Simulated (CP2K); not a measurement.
# H2S (hydrogen sulfide): MNDOD

Aim: the vertical ionisation energy of H2S (hydrogen sulfide) at MNDOD, from 2 runs. 

The calculation is run with CP2K 2026.2.

2 further runs of the same task are left out: 2 set aside as unsound or not needed.

**The experiment to reproduce.**

From NIST CCCBDB, for the gas: vertical ionisation energy 10.5 eV; dipole moment 0.97 D.

The runs below are set against these values where they give the same quantity.

## Step 1: The molecule

H2S: 3 atoms, total charge 0, spin state singlet. As SMILES, `S`. The shape is that of a PBE0-D4/def2-TZVP optimisation.

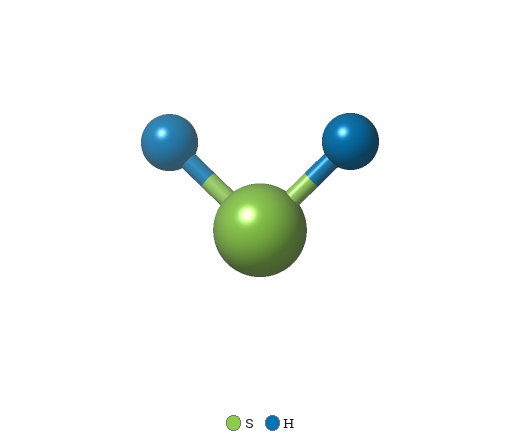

Viewed from a chosen angle; sulfur green, hydrogen blue.

## Step 2: Energy and forces at MNDOD

Input file molecule.inp:

```
&GLOBAL
    PROJECT molecule
    RUN_TYPE ENERGY_FORCE
    PRINT_LEVEL MEDIUM
&END GLOBAL
&FORCE_EVAL
    METHOD QS
    &DFT
        &QS
            METHOD MNDOD
            EPS_DEFAULT 1.0E-10
            &SE
                &COULOMB
                    CUTOFF [angstrom] 50
                    RC_RANGE [angstrom] 0
                &END COULOMB
                &EXCHANGE
                    CUTOFF [angstrom] 50
                    RC_RANGE [angstrom] 0
                &END EXCHANGE
            &END SE
        &END QS
        &POISSON
            PERIODIC NONE
            POISSON_SOLVER ANALYTIC
        &END POISSON
        &SCF
            SCF_GUESS ATOMIC
            EPS_SCF 1.0E-07
            MAX_SCF 30
            &OT
                MINIMIZER DIIS
                PRECONDITIONER FULL_ALL
            &END OT
            &OUTER_SCF
                EPS_SCF 1.0E-07
                MAX_SCF 5
            &END OUTER_SCF
        &END SCF
        &PRINT
            &MOMENTS
                PERIODIC F
                REFERENCE COM
                MAX_MOMENT 1
            &END MOMENTS
            &MO_CUBES
                NLUMO 1
                NHOMO -1
                WRITE_CUBE F
            &END MO_CUBES
            &HIRSHFELD OFF
            &END HIRSHFELD
        &END PRINT
    &END DFT
    &SUBSYS
        &CELL
            ABC 9.1 9.7 8.7
            PERIODIC NONE
        &END CELL
        &COORD
            SCALED T
            S    0.55982967   0.45660825   0.53736782
            H    0.51613736   0.58839175   0.52800000
            H    0.44017033   0.41160825   0.46263218
        &END COORD
    &END SUBSYS
    &PRINT
        &FORCES ON
        &END FORCES
    &END PRINT
&END FORCE_EVAL
```

On the command line:

```sh
$ OMP_NUM_THREADS=1 cp2k.psmp -i molecule.inp > molecule.out 2>&1
```

The program printed:

```text
CP2K| version string:                                       CP2K version 2026.2
[...]
 GLOBAL| Method name                                                        CP2K
[...]
 GLOBAL| Run type                                                   ENERGY_FORCE
[...]
                             - Atoms:                                          3
[...]
                             - Spherical basis functions:                     11
[...]
 Number of electrons:                                                          8
[...]
     1 OT DIIS     0.15E+00    0.0     0.31022719        -6.9763652686 -6.98E+00
[...]
    21 OT DIIS     0.15E+00    0.0     0.00000008        -7.9689976508 -4.26E-14
  *** SCF run converged in    21 steps ***
  Core-core repulsion energy [eV]:                            114.02119600834907
  Core Hamiltonian energy [eV]:                              -341.11574757674697
  Two-electron integral energy [eV]:                           20.49419508217341
  Electronic energy [eV]:                                    -330.86865003566027
  Total energy [eV]:                                         -216.84745402731116
  Atomic reference energy [eV]:                               216.88934100350838
  Heat of formation [kcal/mol]:                                 0.96593669466044
[...]
 SE_DIPOLE| Moment [Debye]          0.73645240      -0.41711880       0.36249668
 SE_DIPOLE| Derivative [a.u.]       0.00000000       0.00000000       0.00000000
 *** WARNING in qs_scf_post_se.F:140 :: Printing of MO cube files not ***
 *** implemented for Semi-Empirical method.                           ***
 ENERGY| Total FORCE_EVAL ( QS ) energy [hartree]             -7.968997650777878
 FORCES| Atomic forces [hartree/bohr]
 FORCES|   Atom     x               y               z               |f|
 FORCES|      1 -1.34544709E-02  7.58126530E-03 -6.62682218E-03   1.68051523E-02
 FORCES|      2  8.32286071E-03  2.08199944E-04  4.63048709E-03   9.52652971E-03
 FORCES|      3  5.13161020E-03 -7.78946525E-03  1.99633509E-03   9.53910614E-03
 FORCES| Sum     4.16333634E-17 -8.32667268E-17  1.90819582E-17
 FORCES| Total atomic force                                       9.50305523E-17
[...]
```

Wall time 0.4 s (1 thread of Arm Neoverse V1, shared host).

## Step 3: The doublet cation

Input file molecule.inp:

```
&GLOBAL
  PROJECT_NAME molecule
  RUN_TYPE ENERGY_FORCE
  PRINT_LEVEL MEDIUM
&END GLOBAL

&FORCE_EVAL
  METHOD QS
  &DFT
    CHARGE 1
    MULTIPLICITY 2
    LSD T
    &QS
      METHOD MNDOD
      EPS_DEFAULT 1.0E-10
      &SE
        &COULOMB
          CUTOFF [angstrom] 50
          RC_RANGE [angstrom] 0
        &END COULOMB
        &EXCHANGE
          CUTOFF [angstrom] 50
          RC_RANGE [angstrom] 0
        &END EXCHANGE
      &END SE
    &END QS
    &POISSON
      PERIODIC NONE
      POISSON_SOLVER ANALYTIC
    &END POISSON
    &SCF
      SCF_GUESS ATOMIC
      EPS_SCF 1.0E-07
      MAX_SCF 100
      &DIAGONALIZATION
        ALGORITHM STANDARD
      &END DIAGONALIZATION
      &MIXING
        METHOD DIRECT_P_MIXING
        ALPHA 0.4
      &END MIXING
    &END SCF
    &PRINT
      &MOMENTS
        PERIODIC F
        REFERENCE COM
        MAX_MOMENT 1
      &END MOMENTS
      &MO ON
        ENERGIES T
        OCCUPATION_NUMBERS T
        NDIGITS 6
        &EACH
          QS_SCF 0
        &END EACH
        ADD_LAST NUMERIC
      &END MO
      &HIRSHFELD OFF
      &END HIRSHFELD
    &END PRINT
  &END DFT
  &SUBSYS
    &CELL
      ABC 9.1 9.7 8.7
      PERIODIC NONE
    &END CELL
    &COORD
      SCALED T
      S    0.55982967   0.45660825   0.53736782
      H    0.51613736   0.58839175   0.52800000
      H    0.44017033   0.41160825   0.46263218
    &END COORD
  &END SUBSYS
  &PRINT
    &FORCES ON
    &END FORCES
  &END PRINT
&END FORCE_EVAL
```

On the command line:

```sh
$ OMP_NUM_THREADS=1 cp2k.psmp -i molecule.inp > molecule.out 2>&1
```

The program printed:

```text
CP2K| version string:                                       CP2K version 2026.2
[...]
 GLOBAL| Method name                                                        CP2K
[...]
 GLOBAL| Run type                                                   ENERGY_FORCE
[...]
                             - Atoms:                                          3
[...]
                             - Spherical basis functions:                     11
[...]
 Number of electrons:                                                          4
[...]
     1 P_Mix/Diag. 0.40E+00    0.0     0.55025872        -6.8061385910 -6.81E+00
[...]
    17 DIIS/Diag.  0.75E-07    0.0     0.00000005        -7.6375996561 -1.00E-13
  *** SCF run converged in    17 steps ***
  Core-core repulsion energy [eV]:                            114.02119600834907
  Core Hamiltonian energy [eV]:                              -290.36391489665971
  Two-electron integral energy [eV]:                          -62.97387419347238
  Electronic energy [eV]:                                    -321.85085199339591
  Total energy [eV]:                                         -207.82965598504683
  Atomic reference energy [eV]:                               216.88934100350838
  Heat of formation [kcal/mol]:                               208.92131626296865
[...]
 SE_DIPOLE| Moment [Debye]          0.28328053      -0.16042861       0.13943837
 SE_DIPOLE| Derivative [a.u.]       0.00000000       0.00000000       0.00000000
 ENERGY| Total FORCE_EVAL ( QS ) energy [hartree]             -7.637599656107633
 FORCES| Atomic forces [hartree/bohr]
 FORCES|   Atom     x               y               z               |f|
 FORCES|      1 -1.82085571E-02  1.02753893E-02 -8.96671061E-03   2.27494412E-02
 FORCES|      2  9.18346193E-03 -4.90251207E-03  4.55269970E-03   1.13621157E-02
 FORCES|      3  9.02509517E-03 -5.37287725E-03  4.41401091E-03   1.13931403E-02
 FORCES| Sum     1.38777878E-16  5.55111512E-17  3.46944695E-18
 FORCES| Total atomic force                                       1.49508610E-16
[...]
```

Run time: 0.28 s. Hardware: 1 thread of Arm Neoverse V1, shared host.

## Step 4: Summary of results

Level: MNDOD.

```
                                                 quantity           value
                                singlet H2S: total energy     -7.96900 Eh
                               singlet H2S: dipole moment          0.92 D
   singlet H2S: heat of formation at this unrelaxed shape    1.0 kcal/mol
                    singlet H2S: largest force on an atom      0.864 eV/Å
                             doublet cation: total energy     -7.63760 Eh
       doublet cation: HOMO energy (highest over α and β)       -17.77 eV
doublet cation: heat of formation at this unrelaxed shape  208.9 kcal/mol
                 doublet cation: largest force on an atom      1.170 eV/Å
       vertical ionisation energy (to the doublet cation)        9.018 eV
```

In words: Removing an electron at fixed nuclei costs 9.02 eV (870 kJ/mol). The largest force (singlet H2S) is 0.86 eV/Å: the shape isn't a stationary point for this species at this level. The measured vertical value is 10.50 eV (NIST CCCBDB): this level is 1.48 eV (14 %) too low. Experiment gives 0.97 D for the dipole moment (NIST CCCBDB), so the computed value is 0.05 D (5 %) too low.
